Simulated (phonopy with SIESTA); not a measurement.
# Phonon dispersion of MoS₂

MoS₂ (space group R3̄m, No. 166); a = 3.116 Å and c = 17.527 Å. The phonons were computed with LDA in SIESTA and phonopy from the forces in 2 × 2 × 2 supercells with displaced atoms (7 × 7 × 7 k-points for the unit cell).

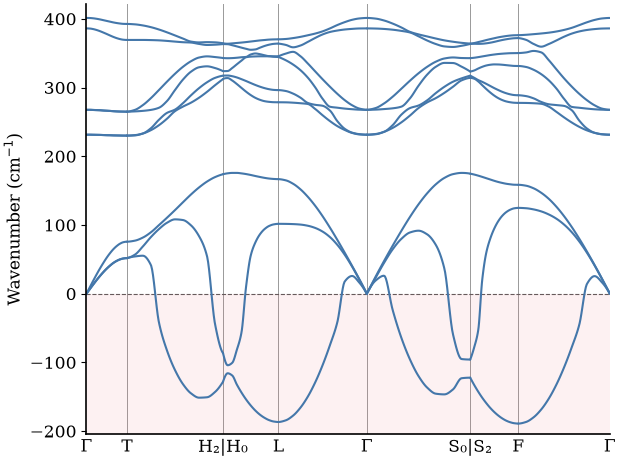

What lies below zero in the plot are imaginary frequencies. Two branches dip below zero; the softest mode has 189i cm⁻¹, at F. A static lattice of this kind isn't a minimum of the energy with LDA: displacing the atoms along the softest mode lowers it. In it Mo has 89 % of the kinetic energy. Interpolated over the whole Brillouin zone, roughly 11 % of the modes are imaginary.

MoS₂ normally takes another structure (P6₃/mmc).

Measured cost: 13 min on 16 threads of Arm Neoverse V2, shared host (SIESTA, forces on displaced supercells, LDA, MoS2, 3 atoms in the unit cell, k-mesh 7×7×7, basis DZP, supercell 2×2×2).
